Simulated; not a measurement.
# BGeH (singlet): one geometry, many settings at distance B2–H3 = 1.188 Å

Aim: run BGeH (singlet) at one geometry under a spread of methods and options, and see what each costs and gives.

Program: an electronic-structure code, Gaussian basis. Level of theory: the settings change from run to run. These are calculated values, not measurements.

16 further runs of the same task are left out: 12 that didn't finish, 4 set aside as unsound or not needed.

## (1) The system

The geometry derives from a PBE0/def2-TZVP stationary point (not a proven minimum). One bond is set to the value named and the two fragments are kept rigid. No spin-orbit coupling is included. The filled d shell of Ge may be among the frozen orbitals whatever the setting's name suggests; the logs give the count.

3 atoms, charge 0, spin multiplicity 1.

Atoms are counted from 1 here; the program's logs count them from 0.

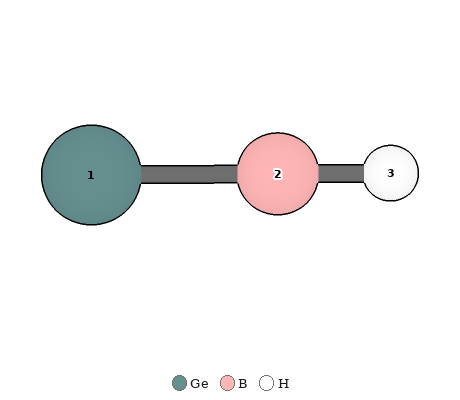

The structure; germanium teal, boron pink, hydrogen white; atoms are numbered from 1 in the order of the file.

Coordinates:

```xyz
3
BGeH
Ge    0.0000    0.0000    1.7045
B     0.0000    0.0000   -0.2583
H     0.0000    0.0000   -1.4462
```

## (2) BCCD on RHF/def2-mTZVP

in.yaml reads:

```yaml
crystal:
  periodic: [false, false, false]
  atoms:
    - {symbol: Ge, position_ang: [0.000000, 0.000000, 1.704490]}
    - {symbol: B, position_ang: [0.000000, 0.000000, -0.258320]}
    - {symbol: H, position_ang: [0.000000, 0.000000, -1.446169]}
basis:
  gaussian: {orbitals: def2-mTZVP}
magnetization: {spin_polarized: false}
correlation: {method: bccd, electrons: valence}
```

On the command line:

```bash
$ dft run in.yaml --threads 1 --pin off --events-out ev --progress --plain --max-ram 2393MiB
```

Standard output, shortened:

```text
Functional definition: HF
  name "HF"
  cite "Fock, Z. Phys. 61, 126 (1930) doi:10.1007/BF01340294"
  parent pbe
[...]
548 factors; integrals over basis functions are off by at most 1.0e-3 eV
[...]
mean field -57157.63037530 eV, -2100.5041734589 hartree, gradient 3.2e-6 eV, S^2 0.000000; 2 other end points of the search recorded, 0 dependent functions left out; unrestricted orbitals would lower it
[...]
10 core orbitals not correlated: weight in the atoms' cores, before any rotation towards them, 1.000 or more for the frozen orbitals, at most 0.000 for the correlated occupied ones
reference -57157.63037530 eV, -2100.5041734589 hartree; 9, 9 occupied and 39, 39 virtual orbitals, 548 factors
second order -6.90662807 eV of doubles, -0.00000000 eV of singles
cycle   1  -7.09063694 eV  change   -1.8e-1 eV  update   9.0e-2
[...]
cycle  13  -7.50507661 eV  change   -1.9e-5 eV  update   7.2e-6
Total energy: -57165.13545191 eV, -2100.7799799372 hartree
```

Wall time 1.2 s (1 thread of Intel Xeon 6975P-C, shared host).

From the report: correlation -7.5051 eV; largest double amplitude 0.16.

## (3) BCCD(T)/cc-pVDZ

in.yaml: that of step 2 with these lines changed.

```diff
@@ -7,4 +7,5 @@
 basis:
-  gaussian: {orbitals: def2-mTZVP}
+  gaussian: {orbitals: cc-pVDZ}
 magnetization: {spin_polarized: false}
-correlation: {method: bccd, electrons: valence}
+hamiltonian: {xc: {name: B3LYP}}
+correlation: {method: bccd_t, electrons: outside_noble_gas}
```

Same command.

Standard output, shortened:

```text
Functional definition: B3LYP
  name "B3LYP"
  cite "Stephens, Devlin, Chabalowski & Frisch, J. Phys. Chem. 98, 11623 (1994) doi:10.1021/j100096a001"
  cite "Becke, Phys. Rev. A 38, 3098 (1988) doi:10.1103/PhysRevA.38.3098"
  cite "Lee, Yang & Parr, Phys. Rev. B 37, 785 (1988) doi:10.1103/PhysRevB.37.785"
  cite "Vosko, Wilk & Nusair, Can. J. Phys. 58, 1200 (1980) doi:10.1139/p80-159"
[...]
506 factors; integrals over basis functions are off by at most 9.9e-4 eV
[...]
mean field -57207.49280280 eV, -2102.3365838716 hartree, gradient 2.9e-6 eV, S^2 0.000000; 3 other end points of the search recorded, 0 dependent functions left out; unrestricted orbitals would lower it
unrestricted determinant -57157.66740097 eV, -2100.5055341272 hartree, S^2 1.0107
15 core orbitals not correlated: weight in the atoms' cores, before any rotation towards them, 0.999 or more for the frozen orbitals, at most 0.000 for the correlated occupied ones
reference -57156.40347841 eV, -2100.4590858299 hartree; 4, 4 occupied and 27, 27 virtual orbitals, 506 factors
second order -3.94921613 eV of doubles, -0.16817457 eV of singles
cycle   1  -4.59132599 eV  change   -4.8e-1 eV  update   7.7e-2
[...]
cycle  14  -4.89251958 eV  change    4.4e-6 eV  update   2.0e-6
perturbative correction -0.20228851 eV, -0.0074339656 hartree
Total energy: -57161.49828650 eV, -2100.6463165739 hartree
```

Run time: 1.4 s. Hardware: 1 thread of Intel Xeon 6975P-C, shared host.

From the report: correlation -5.0948 eV; largest double amplitude 0.17.

## (4) CISD/cc-pVTZ

in.yaml reads:

```yaml
crystal:
  periodic: [false, false, false]
  atoms:
    - {symbol: Ge, position_ang: [0.000000, 0.000000, 1.704490]}
    - {symbol: B, position_ang: [0.000000, 0.000000, -0.258320]}
    - {symbol: H, position_ang: [0.000000, 0.000000, -1.446169]}
basis:
  gaussian: {orbitals: cc-pVTZ}
correlation: {active_space: {ras: {orbitals: [4, 0, 68], electrons: 8, max_holes: 2, max_particles: 2}, fixed_orbitals: true}}
```

Launched as before.

Standard output:

```text
Functional definition: HF
  name "HF"
  cite "Fock, Z. Phys. 61, 126 (1930) doi:10.1007/BF01340294"
  parent pbe
  exchange = exact_x
  correlation = 0
539 factors; integrals over basis functions are off by at most 1.7e-3 eV
mean field evaluation 1: about -57158.1773 eV, gradient 1.0e1 eV
mean field evaluation 2: about -57158.2263 eV, gradient 1.0e1 eV
mean field evaluation 4: about -57158.8481 eV, gradient 1.5e0 eV
mean field evaluation 8: about -57158.8582 eV, gradient 4.8e-4 eV
mean field evaluation 16: about -57158.8580 eV, gradient 6.7e-1 eV
mean field evaluation 32: about -57158.8582 eV, gradient 1.5e-6 eV
mean field -57158.85818278 eV, -2100.5492945514 hartree, gradient 1.5e-6 eV, S^2 0.000000; 3 other end points of the search recorded, 0 dependent functions left out
reference -57158.85818278 eV, -2100.5492945514 hartree; 19, 19 occupied and 68, 68 virtual orbitals, 539 factors
state -57163.85566499 eV, -2100.7329486355 hartree
Total energy: -57163.85566499 eV, -2100.7329486355 hartree
```

Wall time 2.1 s (1 thread of Intel Xeon 6975P-C, shared host).

From the report: 28,117 determinants.

## (5) MP2 on RHF/6-31G

in.yaml reads:

```yaml
crystal:
  periodic: [false, false, false]
  atoms:
    - {symbol: Ge, position_ang: [0.000000, 0.000000, 1.704490]}
    - {symbol: B, position_ang: [0.000000, 0.000000, -0.258320]}
    - {symbol: H, position_ang: [0.000000, 0.000000, -1.446169]}
basis:
  gaussian: {orbitals: 6-31G}
magnetization: {spin_polarized: false}
correlation: {method: mp2, electrons: outside_noble_gas}
scf: {lower_state_search: light}
```

Launched as before.

Standard output:

```text
Functional definition: HF
  name "HF"
  cite "Fock, Z. Phys. 61, 126 (1930) doi:10.1007/BF01340294"
  parent pbe
  exchange = exact_x
  correlation = 0
408 factors; integrals over basis functions are off by at most 3.9e-4 eV
mean field evaluation 1: about -57147.6408 eV, gradient 8.7e0 eV
mean field evaluation 2: about -57147.6413 eV, gradient 8.7e0 eV
mean field evaluation 4: about -57148.1158 eV, gradient 1.1e0 eV
mean field evaluation 8: about -57148.1251 eV, gradient 4.4e-4 eV
mean field evaluation 16: about -57148.1251 eV, gradient 3.2e-6 eV
mean field -57148.12511630 eV, -2100.1548616334 hartree, gradient 2.1e-6 eV, S^2 0.000000; 2 other end points of the search recorded, 0 dependent functions left out; unrestricted orbitals would lower it
15 core orbitals not correlated: weight in the atoms' cores, before any rotation towards them, 0.998 or more for the frozen orbitals, at most 0.000 for the correlated occupied ones
reference -57148.12511630 eV, -2100.1548616334 hartree; 4, 4 occupied and 21, 21 virtual orbitals, 408 factors
second order -2.39660536 eV of doubles, -0.00000000 eV of singles
Total energy: -57150.52172166 eV, -2100.2429352560 hartree
```

Run time: 0.36 s. Hardware: 1 thread of Intel Xeon 6975P-C, shared host.

## (6) CISD/def2-SVP

in.yaml reads:

```yaml
crystal:
  periodic: [false, false, false]
  atoms:
    - {symbol: Ge, position_ang: [0.000000, 0.000000, 1.704490]}
    - {symbol: B, position_ang: [0.000000, 0.000000, -0.258320]}
    - {symbol: H, position_ang: [0.000000, 0.000000, -1.446169]}
basis:
  gaussian: {orbitals: def2-SVP, point_charges: [{charge: -1.00, position_ang: [3.247, 0.939, 0.916]}]}
correlation: {active_space: {ras: {orbitals: [4, 0, 32], electrons: 8, max_holes: 2, max_particles: 2}, fixed_orbitals: true}}
```

Same command.

Standard output:

```text
Functional definition: HF
  name "HF"
  cite "Fock, Z. Phys. 61, 126 (1930) doi:10.1007/BF01340294"
  parent pbe
  exchange = exact_x
  correlation = 0
513 factors; integrals over basis functions are off by at most 9.7e-4 eV
mean field evaluation 1: about -57149.9175 eV, gradient 9.5e0 eV
mean field evaluation 2: about -57149.9246 eV, gradient 9.5e0 eV
mean field evaluation 4: about -57150.5147 eV, gradient 1.5e0 eV
mean field evaluation 8: about -57150.5217 eV, gradient 1.4e-1 eV
mean field evaluation 16: about -57150.5145 eV, gradient 9.1e-1 eV
mean field evaluation 32: about -57149.7264 eV, gradient 3.5e-1 eV
mean field -57150.52206469 eV, -2100.2429478623 hartree, gradient 4.6e-6 eV, S^2 0.000000; 4 other end points of the search recorded, 0 dependent functions left out
reference -57150.52206469 eV, -2100.2429478623 hartree; 19, 19 occupied and 32, 32 virtual orbitals, 513 factors
state -57154.82268603 eV, -2100.4009927813 hartree
Total energy: -57154.82268603 eV, -2100.4009927813 hartree
```

Run time: 0.69 s. Hardware: 1 thread of Intel Xeon 6975P-C, shared host.

From the report: 22,593 determinants.

## (7) CASCI(2,4)/cc-pVDZ

in.yaml reads:

```yaml
crystal:
  periodic: [false, false, false]
  atoms:
    - {symbol: Ge, position_ang: [0.000000, 0.000000, 1.704490]}
    - {symbol: B, position_ang: [0.000000, 0.000000, -0.258320]}
    - {symbol: H, position_ang: [0.000000, 0.000000, -1.446169]}
basis:
  gaussian: {orbitals: cc-pVDZ, fitting: {mean_field: def2-universal-jkfit}}
correlation: {active_space: {window: {electrons: 2, orbitals: 4}, fixed_orbitals: true}}
```

The command is unchanged.

Standard output:

```text
Functional definition: HF
  name "HF"
  cite "Fock, Z. Phys. 61, 126 (1930) doi:10.1007/BF01340294"
  parent pbe
  exchange = exact_x
  correlation = 0
359 factors; integrals over basis functions are off by at most 2.4e-1 eV
mean field evaluation 1: about -57156.2488 eV, gradient 9.0e0 eV
mean field evaluation 2: about -57156.7322 eV, gradient 3.0e0 eV
mean field evaluation 4: about -57156.7980 eV, gradient 2.3e-1 eV
mean field evaluation 8: about -57156.7976 eV, gradient 4.9e-1 eV
mean field -57156.79896637 eV, -2100.4736197443 hartree, gradient 2.0e-6 eV, S^2 0.000000; 2 other end points of the search recorded, 0 dependent functions left out
reference -57156.79896637 eV, -2100.4736197443 hartree; 19, 19 occupied and 27, 27 virtual orbitals, 359 factors
state -57157.36648647 eV, -2100.4944757232 hartree
Total energy: -57157.36648647 eV, -2100.4944757232 hartree
```

It took 0.33 s on 1 thread of Intel Xeon 6975P-C, shared host.

From the report: 8 determinants; active occupations 1.51, 0.41, 0.06, 0.01.

## (8) CCSD on RHF/def2-mTZVP

in.yaml reads:

```yaml
crystal:
  periodic: [false, false, false]
  atoms:
    - {symbol: Ge, position_ang: [0.000000, 0.000000, 1.704490]}
    - {symbol: B, position_ang: [0.000000, 0.000000, -0.258320]}
    - {symbol: H, position_ang: [0.000000, 0.000000, -1.446169]}
basis:
  gaussian: {orbitals: def2-mTZVP}
magnetization: {spin_polarized: false}
correlation: {method: ccsd, electrons: outside_noble_gas}
scf: {lower_state_search: full}
```

Same command.

Standard output, shortened:

```text
Functional definition: HF
  name "HF"
  cite "Fock, Z. Phys. 61, 126 (1930) doi:10.1007/BF01340294"
  parent pbe
[...]
548 factors; integrals over basis functions are off by at most 1.0e-3 eV
[...]
mean field -57157.63037530 eV, -2100.5041734589 hartree, gradient 3.2e-6 eV, S^2 0.000000; 2 other end points of the search recorded, 0 dependent functions left out; unrestricted orbitals would lower it
[...]
15 core orbitals not correlated: weight in the atoms' cores, before any rotation towards them, 1.000 or more for the frozen orbitals, at most 0.000 for the correlated occupied ones
reference -57157.63037530 eV, -2100.5041734589 hartree; 4, 4 occupied and 39, 39 virtual orbitals, 548 factors
second order -3.61950235 eV of doubles, -0.00000000 eV of singles
cycle   1  -4.14561740 eV  change   -5.3e-1 eV  update   8.2e-2
[...]
cycle  14  -4.47582038 eV  change    2.1e-6 eV  update   1.4e-6
Total energy: -57162.10619568 eV, -2100.6686568240 hartree
```

Run time: 0.84 s. Hardware: 1 thread of Intel Xeon 6975P-C, shared host.

From the report: correlation -4.4758 eV; T1 0.019; largest double amplitude 0.16.

## (9) CISD/aug-cc-pVDZ

in.yaml reads:

```yaml
crystal:
  periodic: [false, false, false]
  atoms:
    - {symbol: Ge, position_ang: [0.000000, 0.000000, 1.704490]}
    - {symbol: B, position_ang: [0.000000, 0.000000, -0.258320]}
    - {symbol: H, position_ang: [0.000000, 0.000000, -1.446169]}
basis:
  gaussian: {orbitals: aug-cc-pVDZ}
hamiltonian: {pseudopotentials: {relativity: none}}
correlation: {active_space: {ras: {orbitals: [9, 0, 49], electrons: 18, max_holes: 2, max_particles: 2}, fixed_orbitals: true}}
scf: {lower_state_search: full}
```

The command is unchanged.

Standard output:

```text
Functional definition: HF
  name "HF"
  cite "Fock, Z. Phys. 61, 126 (1930) doi:10.1007/BF01340294"
  parent pbe
  exchange = exact_x
  correlation = 0
725 factors; integrals over basis functions are off by at most 8.6e-4 eV
mean field evaluation 1: about -57156.1444 eV, gradient 1.0e1 eV
mean field evaluation 2: about -57156.1608 eV, gradient 1.0e1 eV
mean field evaluation 4: about -57156.8487 eV, gradient 1.6e0 eV
mean field evaluation 8: about -57156.8651 eV, gradient 7.3e-4 eV
mean field evaluation 16: about -57145.1035 eV, gradient 2.2e0 eV
mean field evaluation 32: about -57146.1516 eV, gradient 6.5e0 eV
mean field -57156.86513416 eV, -2100.4760513657 hartree, gradient 3.6e-6 eV, S^2 0.000000; 6 other end points of the search recorded, 0 dependent functions left out
reference -57156.86513416 eV, -2100.4760513657 hartree; 19, 19 occupied and 49, 49 virtual orbitals, 725 factors
state -57161.75030338 eV, -2100.6555780234 hartree
Total energy: -57161.75030338 eV, -2100.6555780234 hartree
```

Run time: 4.9 s. Hardware: 1 thread of Intel Xeon 6975P-C, shared host.

From the report: 73,204 determinants.

## (10) BCCD on UHF/def2-SVP

in.yaml reads:

```yaml
crystal:
  periodic: [false, false, false]
  atoms:
    - {symbol: Ge, position_ang: [0.000000, 0.000000, 1.704490]}
    - {symbol: B, position_ang: [0.000000, 0.000000, -0.258320]}
    - {symbol: H, position_ang: [0.000000, 0.000000, -1.446169]}
basis:
  gaussian: {orbitals: def2-SVP}
magnetization: {spin_polarized: true, initial_magnetization: 0}
correlation: {method: bccd, electrons: valence}
```

Launched as before.

Standard output, shortened:

```text
Functional definition: HF
  name "HF"
  cite "Fock, Z. Phys. 61, 126 (1930) doi:10.1007/BF01340294"
  parent pbe
[...]
513 factors; integrals over basis functions are off by at most 9.7e-4 eV
[...]
mean field -57150.69324511 eV, -2100.2492386266 hartree, gradient 3.6e-6 eV, S^2 1.009185; 21 other end points of the search recorded, 0 dependent functions left out
determinant -57150.69324511 eV, -2100.2492386266 hartree, with singles and doubles -57158.28314787 eV, -2100.5281624084 hartree
determinant -57149.94924719 eV, -2100.2218972074 hartree, with singles and doubles -57157.79944207 eV, -2100.5103865481 hartree
determinant -57149.84130999 eV, -2100.2179305883 hartree, with singles and doubles -57157.82575202 eV, -2100.5113534208 hartree
determinant -57148.65997534 eV, -2100.1745173408 hartree, with singles and doubles -57156.37124867 eV, -2100.4579014088 hartree
[...]
determinant -57150.69324511 eV, -2100.2492386266 hartree, with singles and doubles -57158.28887894 eV, -2100.5283730215 hartree
determinant -57149.94924719 eV, -2100.2218972074 hartree, with singles and doubles -57157.80413033 eV, -2100.5105588385 hartree
determinant -57149.84130999 eV, -2100.2179305883 hartree, with singles and doubles -57157.82708811 eV, -2100.5114025212 hartree
10 core orbitals not correlated: weight in the atoms' cores, before any rotation towards them, 1.000 or more for the frozen orbitals, at most 0.000 for the correlated occupied ones
reference -57150.69324511 eV, -2100.2492386266 hartree; 9, 9 occupied and 32, 32 virtual orbitals, 513 factors
second order -7.07068551 eV of doubles, -0.00000000 eV of singles
cycle   1  -7.57633118 eV  change    1.9e-2 eV  update   8.5e-3
[...]
cycle   8  -7.57121598 eV  change    4.3e-6 eV  update   1.8e-5
WARN: the results are in doubt because among natural orbitals full CI differs from the method by +0.429 eV
Total energy: -57158.26446109 eV, -2100.5274756819 hartree
In doubt: among natural orbitals full CI differs from the method by +0.429 eV
```

Wall time 10 s (1 thread of Intel Xeon 6975P-C, shared host).

From the report: ⟨S²⟩ of the determinant 1.009 (pure singlet: 0.00); correlation -7.5712 eV; largest double amplitude 0.14. The determinant is far from a pure spin state, so its energy mixes those of several spin states (harmless only where they are near-degenerate, as at dissociation). The program marks this result as in doubt; its last lines say why.

## (11) All runs side by side

 † marks a result that the program doubts.

```
                                level         correlated  functions  energy (eV)    time
               BCCD on RHF/def2-mTZVP            valence         58  -57165.1355   1.2 s
  BCCD(T)/cc-pVDZ (on B3LYP orbitals)  outside noble gas         46  -57161.4983   1.4 s
                         CISD/cc-pVTZ  outside noble gas         87  -57163.8557   2.1 s
                     MP2 on RHF/6-31G  outside noble gas         40  -57150.5217  0.36 s
CISD/def2-SVP (beside a point charge)  outside noble gas         51  -57154.8227  0.69 s
                   CASCI(2,4)/cc-pVDZ                            46  -57157.3665  0.33 s
               CCSD on RHF/def2-mTZVP  outside noble gas         58  -57162.1062  0.84 s
                     CISD/aug-cc-pVDZ            valence         68  -57161.7503   4.9 s
               BCCD on UHF/def2-SVP †            valence         51  -57158.2645    10 s
```

## (12) Summary of results

| quantity | value |
| --- | --- |
| runs | 9 |
| quickest | CASCI(2,4)/cc-pVDZ, 0.33 s |
| slowest | BCCD on UHF/def2-SVP †, 10 s |

In words: Total energies in different bases, with other cores or another treatment of relativity can't be set against each other. BCCD on UHF/def2-SVP † took 32 times as long as CASCI(2,4)/cc-pVDZ; the jobs differ in more than the method.
